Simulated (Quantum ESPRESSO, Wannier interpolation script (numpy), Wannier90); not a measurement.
# AlNi: Hall response under strain, part 2 of 2

Aim: follow the Hall conductivities of AlNi as the cell is strained.

Quantum ESPRESSO and Wannier90; PBE, plane waves, spinors with spin–orbit coupling; Wannier interpolation.

So far. Step 2 (SCF on spinors, Quantum ESPRESSO): The run, held to time reversal, converged; its Fermi energy lies at 14.32 eV on this program's zero. Step 7 (The state with spin–orbit coupling, Quantum ESPRESSO): The run, held to time reversal, converged; its Fermi energy lies at 14.21 eV on this program's zero.

The database entry behind the starting cell differs from later determinations by our own check (about 0.2 % short), so it need not match the best structure at ambient conditions.

### Step 9. Berry-phase sums

Level of this step: Wannier interpolation of PBE plane-wave DFT on spinors with spin-orbit coupling, PseudoDojo norm-conserving fully relativistic potentials; rigid bands, intrinsic parts (Wannier interpolation script (numpy)).

The same sums are made on Wannier90's model.

Input file berry.in:

```
seed = w
model = wannier90
reduce_mesh = true
fermi_energy = 14.20599
temperature = 300
threads = 8
electrons = 13
meshes = 35 35 35  75 75 75  110 110 110
outer_window = 2.8 52.04
frozen_window = 2.8 17.21
broadening = 0.1
```

Launch:

```
$ python berry.py berry.in
```

What it wrote:

```text
Wannier interpolation of Berry-phase quantities

 bands 54, functions 26, k-points 125 (5 5 5), neighbours 6
 states in the outer window: 46 to 52; frozen: 12 to 16
 subspace: Omega_I = 18.1450 A^2 [...]; least singular value of the projections 3.76e-01; [...]; share on the trial orbitals 0.9578
 total spread 29.7355 A^2
   n      centre (A)                     spread (A^2)
   1    0.0000    0.0000    0.0000     1.3680
   2    0.0000    0.0000    0.0000     1.3680
   3    0.0000    0.0000    0.0000     1.4843
   4    0.0000    0.0000    0.0000     1.4843
   5    0.0000    0.0000    0.0000     1.4753
   6    0.0000    0.0000    0.0000     1.4753
[...]
sums are averaged over 32 operations of the point group (16 with time reversal)
 Fermi level of the model for 13 electrons at 300 K: 14.1240 eV (-82 meV from the typed one)
 model ready after 7 s

 anomalous Hall conductivity at the Fermi level (S/cm)
   mesh            T = 0: yz          zx          xy    |  T: yz          zx          xy       seconds   points summed
   35   35   35          0.0         0.0         0.0  |         0.0         0.0         0.0       9.6     42875
   75   75   75          0.0         0.0         0.0  |         0.0         0.0         0.0       8.1     36000
  110  110  110          0.0         0.0         0.0  |         0.0         0.0         0.0      24.2    117000
 mesh 35 35 35: spin Hall z:xy x:yz y:zx     152.4     144.8     147.1; orbital     592.8     538.3     466.6; Nernst   0.000   0.000   0.000
 mesh 75 75 75: spin Hall z:xy x:yz y:zx     139.8     133.8     135.6; orbital     626.4     486.6     466.9; Nernst   0.000   0.000   0.000
 mesh 110 110 110: spin Hall z:xy x:yz y:zx     146.7     159.9     160.8; orbital     620.3     420.2     464.0; Nernst   0.000   0.000   0.000
 largest part removed by the averaging on the shifted mesh 35 35 35 (noise of model and mesh): ahc 0, shc 30, ohc 51

 at the Fermi level, T = 300 K: states below 13.000, density of states 0.887 /eV a cell
[...]
plasma energies xx yy zz (eV):    7.095    7.095    6.594
[...]
spin Hall conductivity ((hbar/e) S/cm); rows current, columns field
   x         0.0        0.0        0.0
             0.0        0.0      159.9
             0.0     -160.8        0.0
   y         0.0        0.0     -159.9
             0.0        0.0        0.0
           160.8        0.0        0.0
   z         0.0      146.7        0.0
          -146.7        0.0        0.0
             0.0        0.0        0.0
 orbital (atom-centred) Hall conductivity ((hbar/e) S/cm); rows current, columns field
   x         0.0        0.0        0.0
             0.0        0.0      420.2
             0.0     -464.0        0.0
   y         0.0        0.0     -420.2
             0.0        0.0        0.0
           464.0        0.0        0.0
   z         0.0      620.3        0.0
          -620.3        0.0        0.0
             0.0        0.0        0.0
[...]
done after 49 s
```

Elapsed: 49 s, on 8 threads of Intel Xeon at 2.60GHz (Ice Lake), shared host; peak memory 0.4 GiB.

Counting electrons on the dense mesh moves the Fermi energy by -82 meV from the typed one; the mesh and smearing of the self-consistent run and the miss of the model all enter. All sums of the script use the moved value.

The model follows the run's bands within 1.5 eV of the Fermi energy to 39 meV r.m.s. and 122 meV at worst, inside the 50 and 400 meV that were set as limits.

On the meshes from coarse to fine the spin Hall component z:xy at 300 K reads 152, 140 and 147 (hbar/e) S/cm. The last step changes it by about 5 %.

### Step 10. The other members

The remaining members follow the same steps, on meshes that follow the cell. Their meshes and the values on the three meshes of the zone sum are listed; a run whose values don't stand shows the reason.

```csv
run,SCF mesh,Wannier mesh,finest sum,spin Hall value on the three meshes
axial strain -0.020,7×7×7,5×5×5,110×110×110,"154, 139, 147"
axial strain +0.020,7×7×7,5×5×5,110×110×110,"167, 138, 152"
axial strain +0.040,7×7×7,5×5×5,110×110×110,"158, 124, 144"
```

### Step 11. Trends

```csv
run,spin Hall conductivity ((hbar/e) S/cm),"miss along the path near the Fermi energy, r.m.s. (eV)"
axial strain -0.040,147,0.0394
axial strain -0.020,147,0.0499
axial strain +0.020,152,0.0305
axial strain +0.040,144,0.0295
```

The runs together, line z:xy. Table of spin Hall conductivity, z:xy by shift of the Fermi energy, zero at the neutral filling; values in (hbar/e) S/cm:

```csv
shift of the Fermi energy (eV),axial strain -0.040,axial strain -0.020,axial strain +0.020,axial strain +0.040
-1.5,390,334,233,187
-1.0,288,254,195,202
-0.5,393,266,162,140
0.0,147,147,152,144
0.5,93.8,94.4,94.8,90.4
1.0,61.6,63.5,70.2,66.3
1.5,29.5,25,32.8,38.8
```

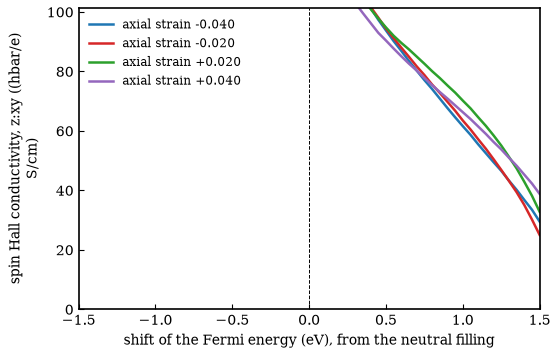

Spin Hall conductivity, z:xy, plotted against shift of the Fermi energy.

The three components z:xy, x:yz and y:zx, in (ħ/e) S/cm:

```csv
run,z:xy,x:yz,y:zx
axial strain -0.040,147,160,161
axial strain -0.020,147,149,150
axial strain +0.020,152,168,154
axial strain +0.040,144,163,193
```

### Step 12. What came out

| Quantity | Value |
| --- | --- |
| spin Hall conductivity z:xy, axial strain -0.040 | 147 (hbar/e) S/cm, in doubt |
| spin Hall conductivity z:xy, axial strain -0.020 | 147 (hbar/e) S/cm |
| spin Hall conductivity z:xy, axial strain +0.020 | 152 (hbar/e) S/cm |
| spin Hall conductivity z:xy, axial strain +0.040 | 144 (hbar/e) S/cm, in doubt |

**Reading.** The component that moves most, y:zx, spans 150 to 193 (ħ/e) S/cm over the 4 runs whose values stand, and z:xy spans 144 to 152. Atoms moved with the cell and were not relaxed. In doubt for axial strain -0.040: the spin Hall value (not converged in the mesh). In doubt for axial strain +0.040: the spin Hall value (not converged in the mesh). Axial strain changes the main axis by the stated share at fixed volume. Only the intrinsic part is computed; wherever there are carriers, scattering adds side-jump and skew parts of either sign.

[Logs and program files are shortened in this print: banners, set-up blocks, solver, clock and traceback lines can be left out without a mark of their own.]

[Logs are printed without paths, hosts, clocks, repeated set-up lines and the standing remarks that a program may print on its own settings, such as how far it seeks lower states.]

[Hosts, paths, dates, database ids (printed as entryN), source tags and the programs' standing remarks are cut or masked in the printed files.]

[Where a cell is said to come from a database of computed structures, the database is the Materials Project.]

[Lattice constants of own cells that a recipe calls measured were typed without a cited source.]

[This study's Quantum ESPRESSO runs used version 7.5.]
